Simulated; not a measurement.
# Ti_Si (0) in a 126-atom cell of Si3N4 (P6_3/m)

Wanted: the geometry of Ti_Si at charge 0 in Si3N4 (P6_3/m), and the states that it brings. We take a cell of 126 host atoms with 1 Si taken out and 1 Ti put in.

Method: plane-wave PAW DFT, PBEsol; relaxation and single points of a defect supercell.

## (1) The structure

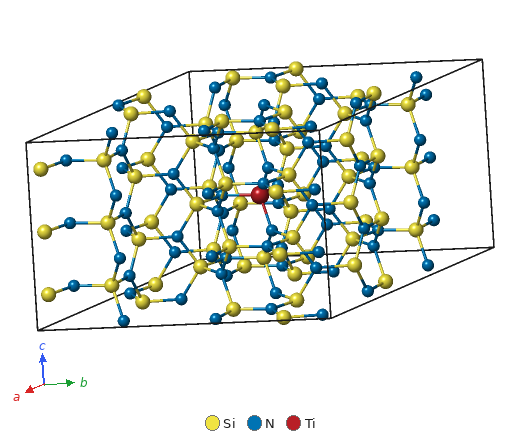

The cell as given, slightly off an axis (silicon yellow, nitrogen blue, titanium red). Some periodic images of atoms are drawn too.

The cell holds 126 atoms: 53 Si, 72 N and 1 Ti. Cell: a = 13.206 Å, b = 13.206 Å, c = 8.731 Å, α = 90.0°, β = 90.0°, γ = 120.0°. It derives from Si3N4 (space group P6_3/m). Nearest the centre at fractional (0.353, 0.473, 0.583): Ti44 at 0.00 Å, N62 at 1.73 Å, N113 at 1.74 Å, N71 at 1.74 Å, N67 at 1.74 Å, Si86 at 2.91 Å, Si2 at 2.91 Å, Si56 at 3.00 Å.

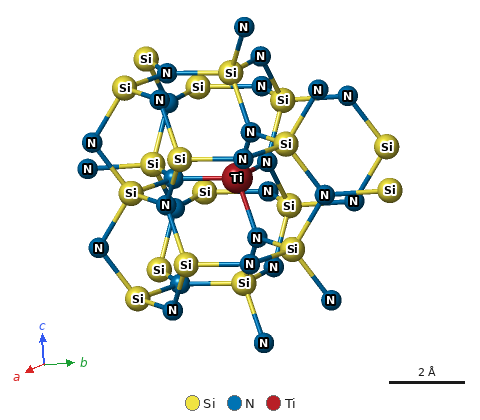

The atoms within 5 Å of the centre.

The host's dielectric constants go in as inputs: (4.29, 4.29, 4.37) for the electrons alone, (8.29, 8.29, 8.25) with the ions, from a response run on this crystal (DFPT, PBEsol) at that run's own cell.

The cell's shortest repeat is 8.7 Å.

## (2) Relaxation, PBEsol

Random displacements of about 0.05 Å break the site symmetry at the start, so that the relaxation can reach a distorted minimum if there is one. Forces are taken at one point at (¼, ¼, ¼).

File q0.relax/input.yaml:

```yaml
crystal:
  lattice:
    - [11.43668588, 6.60297367, 0.0]
    - [-11.43668588, 6.60297367, 0.0]
    - [0.0, 0.0, 8.73076733]
  atoms:
    - { symbol: Si, position: [0.01950046, 0.80655545, 0.25] }
    - { symbol: Si, position: [0.3528338, 0.47322211, 0.25] }
    - { symbol: Si, position: [0.68616713, 0.13988878, 0.25] }
    - { symbol: Si, position: [0.21294502, 0.01950046, 0.08333333] }
    - { symbol: Si, position: [0.54627835, 0.68616713, 0.08333333] }
    - { symbol: Si, position: [0.87961168, 0.3528338, 0.08333333] }
    - { symbol: Si, position: [0.13988878, 0.45372165, 0.08333333] }
    - { symbol: Si, position: [0.47322211, 0.12038832, 0.08333333] }
    - { symbol: Si, position: [0.80655545, 0.78705498, 0.08333333] }
    - { symbol: Si, position: [0.19344455, 0.21294502, 0.25] }
    - { symbol: Si, position: [0.52677789, 0.87961168, 0.25] }
    - { symbol: Si, position: [0.86011122, 0.54627835, 0.25] }
    - { symbol: Si, position: [0.12038832, 0.6471662, 0.25] }
    - { symbol: Si, position: [0.45372165, 0.31383287, 0.25] }
    - { symbol: Si, position: [0.78705498, 0.98049954, 0.25] }
    - { symbol: Si, position: [0.31383287, 0.86011122, 0.08333333] }
    - { symbol: Si, position: [0.6471662, 0.52677789, 0.08333333] }
    - { symbol: Si, position: [0.98049954, 0.19344455, 0.08333333] }
    - { symbol: "N", position: [0.0, 0.66666667, 0.25] }
    - { symbol: "N", position: [0.33333333, 0.33333333, 0.25] }
    - { symbol: "N", position: [0.66666667, 0.0, 0.25] }
    - { symbol: "N", position: [0.0, 0.33333333, 0.08333333] }
    - { symbol: "N", position: [0.33333333, 0.0, 0.08333333] }
    - { symbol: "N", position: [0.66666667, 0.66666667, 0.08333333] }
    - { symbol: "N", position: [0.21345843, 0.45653274, 0.25] }
    - { symbol: "N", position: [0.54679176, 0.12319941, 0.25] }
    - { symbol: "N", position: [0.8801251, 0.78986608, 0.25] }
    - { symbol: "N", position: [0.09025902, 0.8801251, 0.08333333] }
    - { symbol: "N", position: [0.42359235, 0.54679176, 0.08333333] }
    - { symbol: "N", position: [0.75692569, 0.21345843, 0.08333333] }
    - { symbol: "N", position: [0.12319941, 0.57640765, 0.08333333] }
    - { symbol: "N", position: [0.45653274, 0.24307431, 0.08333333] }
    - { symbol: "N", position: [0.78986608, 0.90974098, 0.08333333] }
    - { symbol: "N", position: [0.21013392, 0.09025902, 0.25] }
    - { symbol: "N", position: [0.54346726, 0.75692569, 0.25] }
    - { symbol: "N", position: [0.87680059, 0.42359235, 0.25] }
    - { symbol: "N", position: [0.1198749, 0.21013392, 0.08333333] }
    - { symbol: "N", position: [0.45320824, 0.87680059, 0.08333333] }
    - { symbol: "N", position: [0.78654157, 0.54346726, 0.08333333] }
    - { symbol: "N", position: [0.24307431, 0.78654157, 0.25] }
    - { symbol: "N", position: [0.57640765, 0.45320824, 0.25] }
    - { symbol: "N", position: [0.90974098, 0.1198749, 0.25] }
    - { symbol: Si, position: [0.01950046, 0.80655545, 0.58333333] }
    - { symbol: Ti, position: [0.3528338, 0.47322211, 0.58333333] }
    - { symbol: Si, position: [0.68616713, 0.13988878, 0.58333333] }
    - { symbol: Si, position: [0.21294502, 0.01950046, 0.41666667] }
    - { symbol: Si, position: [0.54627835, 0.68616713, 0.41666667] }
    - { symbol: Si, position: [0.87961168, 0.3528338, 0.41666667] }
    - { symbol: Si, position: [0.13988878, 0.45372165, 0.41666667] }
    - { symbol: Si, position: [0.47322211, 0.12038832, 0.41666667] }
    - { symbol: Si, position: [0.80655545, 0.78705498, 0.41666667] }
    - { symbol: Si, position: [0.19344455, 0.21294502, 0.58333333] }
    - { symbol: Si, position: [0.52677789, 0.87961168, 0.58333333] }
    - { symbol: Si, position: [0.86011122, 0.54627835, 0.58333333] }
    - { symbol: Si, position: [0.12038832, 0.6471662, 0.58333333] }
    - { symbol: Si, position: [0.45372165, 0.31383287, 0.58333333] }
    - { symbol: Si, position: [0.78705498, 0.98049954, 0.58333333] }
    - { symbol: Si, position: [0.31383287, 0.86011122, 0.41666667] }
    - { symbol: Si, position: [0.6471662, 0.52677789, 0.41666667] }
    - { symbol: Si, position: [0.98049954, 0.19344455, 0.41666667] }
    - { symbol: "N", position: [0.0, 0.66666667, 0.58333333] }
    - { symbol: "N", position: [0.33333333, 0.33333333, 0.58333333] }
    - { symbol: "N", position: [0.66666667, 0.0, 0.58333333] }
    - { symbol: "N", position: [0.0, 0.33333333, 0.41666667] }
    - { symbol: "N", position: [0.33333333, 0.0, 0.41666667] }
    - { symbol: "N", position: [0.66666667, 0.66666667, 0.41666667] }
    - { symbol: "N", position: [0.21345843, 0.45653274, 0.58333333] }
    - { symbol: "N", position: [0.54679176, 0.12319941, 0.58333333] }
    - { symbol: "N", position: [0.8801251, 0.78986608, 0.58333333] }
    - { symbol: "N", position: [0.09025902, 0.8801251, 0.41666667] }
    - { symbol: "N", position: [0.42359235, 0.54679176, 0.41666667] }
    - { symbol: "N", position: [0.75692569, 0.21345843, 0.41666667] }
    - { symbol: "N", position: [0.12319941, 0.57640765, 0.41666667] }
    - { symbol: "N", position: [0.45653274, 0.24307431, 0.41666667] }
    - { symbol: "N", position: [0.78986608, 0.90974098, 0.41666667] }
    - { symbol: "N", position: [0.21013392, 0.09025902, 0.58333333] }
    - { symbol: "N", position: [0.54346726, 0.75692569, 0.58333333] }
    - { symbol: "N", position: [0.87680059, 0.42359235, 0.58333333] }
    - { symbol: "N", position: [0.1198749, 0.21013392, 0.41666667] }
    - { symbol: "N", position: [0.45320824, 0.87680059, 0.41666667] }
    - { symbol: "N", position: [0.78654157, 0.54346726, 0.41666667] }
    - { symbol: "N", position: [0.24307431, 0.78654157, 0.58333333] }
    - { symbol: "N", position: [0.57640765, 0.45320824, 0.58333333] }
    - { symbol: "N", position: [0.90974098, 0.1198749, 0.58333333] }
    - { symbol: Si, position: [0.01950046, 0.80655545, 0.91666667] }
    - { symbol: Si, position: [0.3528338, 0.47322211, 0.91666667] }
    - { symbol: Si, position: [0.68616713, 0.13988878, 0.91666667] }
    - { symbol: Si, position: [0.21294502, 0.01950046, 0.75] }
    - { symbol: Si, position: [0.54627835, 0.68616713, 0.75] }
    - { symbol: Si, position: [0.87961168, 0.3528338, 0.75] }
    - { symbol: Si, position: [0.13988878, 0.45372165, 0.75] }
    - { symbol: Si, position: [0.47322211, 0.12038832, 0.75] }
    - { symbol: Si, position: [0.80655545, 0.78705498, 0.75] }
    - { symbol: Si, position: [0.19344455, 0.21294502, 0.91666667] }
    - { symbol: Si, position: [0.52677789, 0.87961168, 0.91666667] }
    - { symbol: Si, position: [0.86011122, 0.54627835, 0.91666667] }
    - { symbol: Si, position: [0.12038832, 0.6471662, 0.91666667] }
    - { symbol: Si, position: [0.45372165, 0.31383287, 0.91666667] }
    - { symbol: Si, position: [0.78705498, 0.98049954, 0.91666667] }
    - { symbol: Si, position: [0.31383287, 0.86011122, 0.75] }
    - { symbol: Si, position: [0.6471662, 0.52677789, 0.75] }
    - { symbol: Si, position: [0.98049954, 0.19344455, 0.75] }
    - { symbol: "N", position: [0.0, 0.66666667, 0.91666667] }
    - { symbol: "N", position: [0.33333333, 0.33333333, 0.91666667] }
    - { symbol: "N", position: [0.66666667, 0.0, 0.91666667] }
    - { symbol: "N", position: [0.0, 0.33333333, 0.75] }
    - { symbol: "N", position: [0.33333333, 0.0, 0.75] }
    - { symbol: "N", position: [0.66666667, 0.66666667, 0.75] }
    - { symbol: "N", position: [0.21345843, 0.45653274, 0.91666667] }
    - { symbol: "N", position: [0.54679176, 0.12319941, 0.91666667] }
    - { symbol: "N", position: [0.8801251, 0.78986608, 0.91666667] }
    - { symbol: "N", position: [0.09025902, 0.8801251, 0.75] }
    - { symbol: "N", position: [0.42359235, 0.54679176, 0.75] }
    - { symbol: "N", position: [0.75692569, 0.21345843, 0.75] }
    - { symbol: "N", position: [0.12319941, 0.57640765, 0.75] }
    - { symbol: "N", position: [0.45653274, 0.24307431, 0.75] }
    - { symbol: "N", position: [0.78986608, 0.90974098, 0.75] }
    - { symbol: "N", position: [0.21013392, 0.09025902, 0.91666667] }
    - { symbol: "N", position: [0.54346726, 0.75692569, 0.91666667] }
    - { symbol: "N", position: [0.87680059, 0.42359235, 0.91666667] }
    - { symbol: "N", position: [0.1198749, 0.21013392, 0.75] }
    - { symbol: "N", position: [0.45320824, 0.87680059, 0.75] }
    - { symbol: "N", position: [0.78654157, 0.54346726, 0.75] }
    - { symbol: "N", position: [0.24307431, 0.78654157, 0.91666667] }
    - { symbol: "N", position: [0.57640765, 0.45320824, 0.91666667] }
    - { symbol: "N", position: [0.90974098, 0.1198749, 0.91666667] }
  host:
    repeats: [1, 1, 3]
    atoms:
      - { symbol: Si, position: [0.01950046, 0.80655545, 0.75] }
      - { symbol: Si, position: [0.3528338, 0.47322211, 0.75] }
      # ... 40 more atoms of the perfect host
basis:
  ecutwfc: 420
  xc_grid: 2
hamiltonian:
  xc: pbesol
  pseudopotentials: { kind: paw, paw: { folder: soft_1 }, xc_functional: pbe }
kpoints:
  mp_grid: { grid: [1, 1, 1], shift: [0.25, 0.25, 0.25] }
scf:
  occupations: { method: fixed }
  max_iter: 60
output:
  forces: true
  charged_corrections:
    epsilon: [4.29, 4.29, 4.37]
    static_epsilon: [8.29, 8.29, 8.25]
    defect_position: [0.352834, 0.473222, 0.583333]
relax:
  f_tol: 0.02
  max_steps: 80
  random_displacement: { amplitude: 0.05, seed: 1323 }
checkpoint:
  write: "../q0.relax.run"
  compress: false
  write_wavefunctions: true
  write_every: 100000
```

Command:

```console
dft run input.yaml --threads 4 --pin off --max-ram 15073MiB --backend cpu --events-out ev --progress --plain --runs-dir out
```

Numbers of over 12 decimals in the logs are rounded to 6 here.

The log of the run:

```text
[... repeated set-up lines and file paths are left out, and long positions are rounded to six places ...]
Engine: dft, aarch64-unknown-linux-gnu
Pseudopotentials: kind: paw
Pseudopotential: Si, paw, valence charge 4, recommended cutoff 420 eV (normal), soft_1/Si.paw
Pseudopotential: N, paw, valence charge 5, recommended cutoff 420 eV (normal), soft_1/N.paw
Pseudopotential: Ti, paw, valence charge 12, recommended cutoff 420 eV (normal), soft_1/Ti.paw
Functional definition: PBEsol
  exchange = pbesol_x
  correlation = pbesol_c
Crystal: 126 atoms, lattice volume = 1318.628 Å³
Basis set: ecut = 420 eV, 25805 PW (Γ), exchange–correlation on 180×180×120 points (8 copies of the dense FFT grid, shifted against one another)
Bands: 418, of which v1, the nominal top of the filled ones, is band 292 counted from 1 (291 counted from 0)
Symmetry: 1 space group operations
k-points: 1
Non-local potential: Si, projectors of the file, l = 0: 2, l = 1: 2, l = 2: 1
Non-local potential: N, projectors of the file, l = 0: 2, l = 1: 2, l = 2: 1
Non-local potential: Ti, projectors of the file, l = 0: 3, l = 1: 2, l = 2: 3, l = 3: 1
PAW form: soft (Blöchl's): semilocal exchange-correlation on the pseudo side does not see the compensation charge
PAW frozen core: Si, regenerated for the run's functional, and the local potential with it (the file was generated under x = pbe(κ = 0.804, μ = 0.219515), c = pbe(β = 0.066725))
PAW frozen core: N, regenerated for the run's functional, and the local potential with it (the file was generated under x = pbe(κ = 0.804, μ = 0.219515), c = pbe(β = 0.066725))
PAW frozen core: Ti, regenerated for the run's functional, and the local potential with it (the file was generated under x = pbe(κ = 0.804, μ = 0.219515), c = pbe(β = 0.066725))
PAW one-centre angular grid: Si, 110 points (default); XC on 64 Gauss nodes
PAW one-centre angular grid: N, 110 points (default); XC on 64 Gauss nodes
PAW one-centre angular grid: Ti, 590 points (default); XC on 64 Gauss nodes
Initial density: superposition of atomic densities (chi_scale 0.1, normalization cell, long waves kept (reshape's long-wave potential 0.29 eV rms))
Initial wavefunctions: pseudopotential atomic-orbital guess
Functional: x = pbesol(κ = 0.804, μ = 0.123457), c = pbesol(β = 0.046)
SCF iter   1: F=—  HF=-62910.382500 eV  |F-HF|=—  |Δ(HF+E_count)|=         —  Δρ=1.48e-1  dr2=3.15e2  ethr=3.10e-3  ⟨swp⟩=6.0  Hψ=1645  notcnv=0  defer=124
preconditioner: auto → Resta (q_TF=auto, 2.382 Å⁻¹)  ε∞=3.6  [insulator: Δε(μ)=0.866 eV  Ē_g=15.116 eV  n_scr=282 (ndim 8)  ℏωp=24.5 eV  f_vac=0.010  ε∞_Penn≈3.6]
SCF iter   2: F=—  HF=-62815.085723 eV  |F-HF|=—  |Δ(HF+E_count)|=    9.53e1  Δρ=4.89e-2  dr2=2.00e1  ethr=3.10e-3  ⟨swp⟩=4.0  Hψ=945  notcnv=0  defer=123
SCF iter   3: F=—  HF=-62811.172705 eV  |F-HF|=—  |Δ(HF+E_count)|=    3.91e0  Δρ=2.41e-2  dr2=4.52e0  ethr=3.10e-3  ⟨swp⟩=2.0  Hψ=378  notcnv=0  defer=124
SCF iter   4: F=—  HF=-62811.030622 eV  |F-HF|=—  |Δ(HF+E_count)|=   1.42e-1  Δρ=1.28e-2  dr2=2.64e0  ethr=7.74e-4  ⟨swp⟩=5.0  Hψ=1038  notcnv=0  defer=124
SCF iter   5: F=—  HF=-62810.465036 eV  |F-HF|=—  |Δ(HF+E_count)|=   5.66e-1  Δρ=2.07e-3  dr2=7.07e-2  ethr=4.52e-4  ⟨swp⟩=5.0  Hψ=1032  notcnv=0  defer=124
SCF iter   6: F=—  HF=-62810.500341 eV  |F-HF|=—  |Δ(HF+E_count)|=   3.53e-2  Δρ=1.27e-3  dr2=2.63e-2  ethr=1.21e-5  ⟨swp⟩=4.0  Hψ=593  notcnv=0  defer=124
SCF iter   7: F=—  HF=-62810.501863 eV  |F-HF|=—  |Δ(HF+E_count)|=   1.52e-3  Δρ=3.70e-4  dr2=2.48e-3  ethr=4.51e-6  ⟨swp⟩=3.0  Hψ=590  notcnv=0  defer=124
SCF iter   8: F=—  HF=-62810.502642 eV  |F-HF|=—  |Δ(HF+E_count)|=   7.79e-4  Δρ=1.90e-4  dr2=5.81e-4  ethr=4.24e-7  ⟨swp⟩=2.0  Hψ=711  notcnv=0  defer=124
SCF iter   9: F=—  HF=-62810.502933 eV  |F-HF|=—  |Δ(HF+E_count)|=   2.90e-4  Δρ=5.36e-5  dr2=5.37e-5  ethr=9.95e-8  ⟨swp⟩=2.0  Hψ=517  notcnv=0  defer=124
SCF iter  10: F=—  HF=-62810.502995 eV  |F-HF|=—  |Δ(HF+E_count)|=   6.21e-5  Δρ=2.82e-5  dr2=1.16e-5  ethr=1.71e-9  ⟨swp⟩=4.0  Hψ=1294  notcnv=0
SCF iter  11: F=-62810.502999 eV  HF=-62810.502999 eV  |F-HF|=2.62e-8  |Δ(HF+E_count)|=   4.48e-6  Δρ=7.02e-6  dr2=6.52e-7  ethr=1.71e-9  ⟨swp⟩=4.0  Hψ=1222  notcnv=0
SCF 1 converged in 11 iterations: F = -62810.502999 eV  dr2 = 6.52e-7
  greatest PAW one-centre occupation: 0.999 electrons in one spin orbital (limit 2), on the Ti atom at site 43 (counted from 0), in its partial waves of l = 0
relax step   1: F+E_penalty+E_count = -62810.50299919 eV  Δ(F+E_penalty+E_count) = +0.000e0 eV  max|allowed force component| = 4.649e0 eV/Å  Δτ_max = 0.0000 Å  (11 SCF iters, dr2 threshold 1.00e-5 eV, accepted)
[... the SCF cycles and remarks between the steps are left out from here to the last step ...]
relax step   2: F+E_penalty+E_count = -62814.43299030 eV  Δ(F+E_penalty+E_count) = -3.930e0 eV  max|allowed force component| = 2.272e0 eV/Å  Δτ_max = 0.0742 Å  (6 SCF iters, dr2 threshold 1.00e-4 eV, accepted)
relax step   3: F+E_penalty+E_count = -62816.44060646 eV  Δ(F+E_penalty+E_count) = -2.008e0 eV  max|allowed force component| = 2.322e-1 eV/Å  Δτ_max = 0.0689 Å  (6 SCF iters, dr2 threshold 1.00e-4 eV, accepted)
relax step   4: F+E_penalty+E_count = -62816.46601342 eV  Δ(F+E_penalty+E_count) = -2.541e-2 eV  max|allowed force component| = 9.694e-2 eV/Å  Δτ_max = 0.0179 Å  (6 SCF iters, dr2 threshold 3.37e-6 eV, accepted)
relax step   5: F+E_penalty+E_count = -62816.46803455 eV  Δ(F+E_penalty+E_count) = -2.021e-3 eV  max|allowed force component| = 1.554e-2 eV/Å  Δτ_max = 0.0062 Å  (5 SCF iters, dr2 threshold 5.87e-7 eV, accepted)
iter 1 solved again at ethr=7.85e-11 eV; its pass at ethr=3.10e-3 eV (dr2=4.58e-7 eV) is discarded
SCF iter   1: F=—  HF=-62816.468287 eV  |F-HF|=—  |Δ(HF+E_count)|=         —  Δρ=5.57e-6  dr2=4.58e-7  ethr=7.85e-11  ⟨swp⟩=1.0  Hψ=932  notcnv=0  defer=121
SCF iter   2: F=—  HF=-62816.468035 eV  |F-HF|=—  |Δ(HF+E_count)|=   2.53e-4  Δρ=2.32e-6  dr2=1.04e-7  ethr=7.84e-11  ⟨swp⟩=2.0  Hψ=589  notcnv=0  defer=121
SCF iter   3: F=-62816.468035 eV  HF=-62816.468035 eV  |F-HF|=1.69e-8  |Δ(HF+E_count)|=   2.52e-8  Δρ=1.47e-6  dr2=4.68e-8  ethr=1.71e-11  ⟨swp⟩=3.0  Hψ=1006  notcnv=0
SCF 6 converged in 3 iterations: F = -62816.468035 eV  dr2 = 4.68e-8
relax step   6: F+E_penalty+E_count = -62816.46803475 eV  Δ(F+E_penalty+E_count) = -2.068e-7 eV  max|allowed force component| = 1.556e-2 eV/Å  Δτ_max = 0.0000 Å  (3 SCF iters, accepted)
NSCF: frozen V_eff on 1 k-points
the band table was solved once a step of the walk had ended and its energy, with any forces and stress, was formed, with the checks that follow a solve (2184 applications of the Hamiltonian). They found nothing against the state; [...]
SCF converged after 3 iterations
Free energy (F): -62816.468035 eV
Harris-Foulkes:  -62816.468035 eV  (|F-HF|=1.69e-8)
Internal energy: -62816.468035 eV  (E = F + TS)
E sigma→0 (E₀):  -62816.468035 eV
Fermi energy:    7.949403 eV
--- Per-component energies (eV) ---
  E_band       = 292.836763
  E_kinetic    = 12197.487081
  E_local      = -19698.706682  (includes V_loc(G=0)·N_el)
  E_nonlocal   = 3714.028593
  E_hartree    = 7041.749638
  E_xc         = -7436.126464
  E_vxc        = -8232.359731  (∫ρ·V_xc dr)
  E_paw        = -36315.414520  (= ΣΔE_a)
  E_vpaw       = -1771.177633  (= ΣTr[D̂ρ^β])
  E_aug_tail   = 0.064520  (compensation charges beyond the density's cutoff)
  E_ewald      = -22323.385418
  E_core_change = 3.835216  (= ΣΔE_core)
  E_smearing   = -0.000000  (= −TS)
  E_closure    = -0.000000  (closes the sum)
  Σ components = -62816.468035   (vs F -62816.468035, Δ=0.00e0)
--- Forces (eV/Å), atoms counted from 1 ---
  atom   1  Si    -0.00228980     0.00703862    -0.00140789
  atom   2  Si     0.00293664     0.00143856     0.00940697
  [... 41 atoms left out ...]
  atom  44  Ti    -0.00074789    -0.00315171    -0.00215550
  [... 2 atoms left out ...]
  atom  47  Si    -0.00335143    -0.00694178     0.00060657
  [... 4 atoms left out ...]
  atom  52  Si     0.00052651    -0.00321060     0.00064625
  [... 3 atoms left out ...]
  atom  56  Si     0.01156373    -0.00782660     0.00210275
  [... 5 atoms left out ...]
  atom  62  N     -0.01556488     0.00602836    -0.00025328
  [... 4 atoms left out ...]
  atom  67  N     -0.01349371    -0.00881831     0.00013888
  [... 3 atoms left out ...]
  atom  71  N      0.00900512     0.00214710     0.00086340
  [... 14 atoms left out ...]
  atom  86  Si     0.00308619     0.00209231    -0.00990260
  [... 26 atoms left out ...]
  atom 113  N      0.00905661     0.00518904     0.00522470
  [... 13 atoms left out ...]
  max |Σ_I F_I| component: 6.97e-5 eV/Å
--- Band table (eV) ---
  k-point 0: bands = ["-47.8662", "-24.4297", "-24.4040", "-24.2748", [... 410 left out ...] "17.1328", "17.1725", "17.2024", "17.2237"]
--- Relaxed structure (6 steps of the walk, 6 accepted, 0 SCFs on fresh bases) ---
  F+E_penalty+E_count = -62816.46803475 eV   max|allowed force component| = 1.556e-2 eV/Å
  atoms:
    - { symbol: Si, position: [0.019180, 0.805508, 0.249815] }
    - { symbol: Si, position: [0.352482, 0.473435, 0.246979] }
    [... 41 atoms left out ...]
    - { symbol: Ti, position: [0.359082, 0.475602, 0.583725] }
    [... 2 atoms left out ...]
    - { symbol: Si, position: [0.550896, 0.690599, 0.413807] }
    [... 4 atoms left out ...]
    - { symbol: Si, position: [0.189843, 0.206814, 0.583780] }
    [... 3 atoms left out ...]
    - { symbol: Si, position: [0.454217, 0.310708, 0.583772] }
    [... 5 atoms left out ...]
    - { symbol: N, position: [0.330360, 0.321418, 0.583807] }
    [... 4 atoms left out ...]
    - { symbol: N, position: [0.207558, 0.455554, 0.583776] }
    [... 3 atoms left out ...]
    - { symbol: N, position: [0.430545, 0.552695, 0.401913] }
    [... 14 atoms left out ...]
    - { symbol: Si, position: [0.352473, 0.473434, 0.920516] }
    [... 26 atoms left out ...]
    - { symbol: N, position: [0.430479, 0.552701, 0.765545] }
    [... 13 atoms left out ...]
```

Run time: 3.3 min. Hardware: 4 threads of Arm Neoverse V1, shared host; peak memory 3.1 GiB.

(Continued in part 2 of 2.)

[Logs are printed without paths, hosts, clocks, repeated set-up lines and the standing remarks that a program may print on its own settings, such as how far it seeks lower states.]

[Hosts, paths, dates, database ids (printed as entryN), source tags and the programs' standing remarks are cut or masked in the printed files.]

[A defect's name tells the site on which it was built; relaxed atoms can leave that site.]

[For some hosts the program warned that the k-mesh of the response run may be too coarse for force constants and the static dielectric constant; such warnings are not shown here.]
